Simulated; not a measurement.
The system is SrLaCr4, space group F-43m.

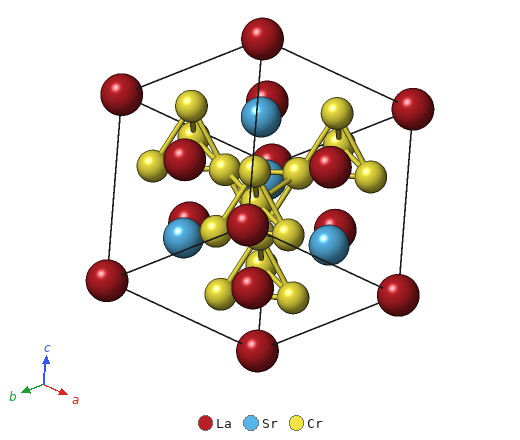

The structure (lanthanum red, strontium blue, chromium yellow). Some periodic images of atoms are drawn too.

```xyz
6
Lattice="0.0000 3.6630 3.6630 3.6630 0.0000 3.6630 3.6630 3.6630 0.0000" Properties=species:S:1:pos:R:3 pbc="T T T"
La    0.0000    0.0000    0.0000
Sr    1.8315    1.8315    1.8315
Cr    4.5869    4.5869    4.5869
Cr    2.7391    2.7391    4.5869
Cr    4.5869    2.7391    2.7391
Cr    2.7391    4.5869    2.7391
```

Method: LDA; plane-wave spin-polarised DFT, collinear, default PAW files, self-consistent single point. Run with cutoff 420 eV, 10×10×10 k-mesh, Fermi-Dirac occupations, smearing width 0.15 eV, initial order antiferro ++--, supercell matrix ([1, 0, 0], [0, 1, 0], [0, 0, 1]), start orbitals atoms, PAW set soft 2, starting moments 0 0 2.5 2.5 -2.5 -2.5 μB. Functional: LDA. The compound is invented; its stability against other structures was not tested.

Question: Give the site moment at this level of theory.

Opposed moments of equal size cancel, so the cell has no net moment. Symmetry leaves 3 kinds of site among the 6 atoms, and equivalent atoms carry values of equal size. Of the site moment by atom, the largest in size is -0.463 μB, on Cr5.

Site moment by atom:

| atom | site moment (μB) |
| --- | --- |
| La1 | 0.000 |
| Sr2 | 0.000 |
| Cr3 | 0.463 |
| Cr4 | 0.463 |
| Cr5 | -0.463 |
| Cr6 | -0.463 |

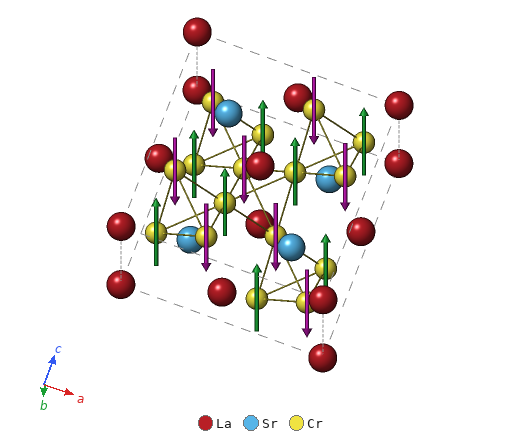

Site moment as arrows, the longest 0.463 μB. Up and down stand for the sign. Arrows give size and sign along the axis of quantisation, drawn up and down the page. The two directions have two colours.

Measured cost: 2 min on 4 threads of Arm Neoverse V1, shared host (SCF, LDA, spin-polarised, SrLaCr4, 6 atoms, k-mesh 10×10×10, cutoff 420 eV).

[Logs and program files are shortened in this print: banners, set-up blocks, solver, clock and traceback lines can be left out without a mark of their own.]

[Logs are printed without paths, hosts, clocks, repeated set-up lines and the standing remarks that a program may print on its own settings, such as how far it seeks lower states.]

[Hosts, paths, dates, database ids (printed as entryN), source tags and the programs' standing remarks are cut or masked in the printed files.]

[Where a cell is said to come from a database of computed structures, the database is the Materials Project.]
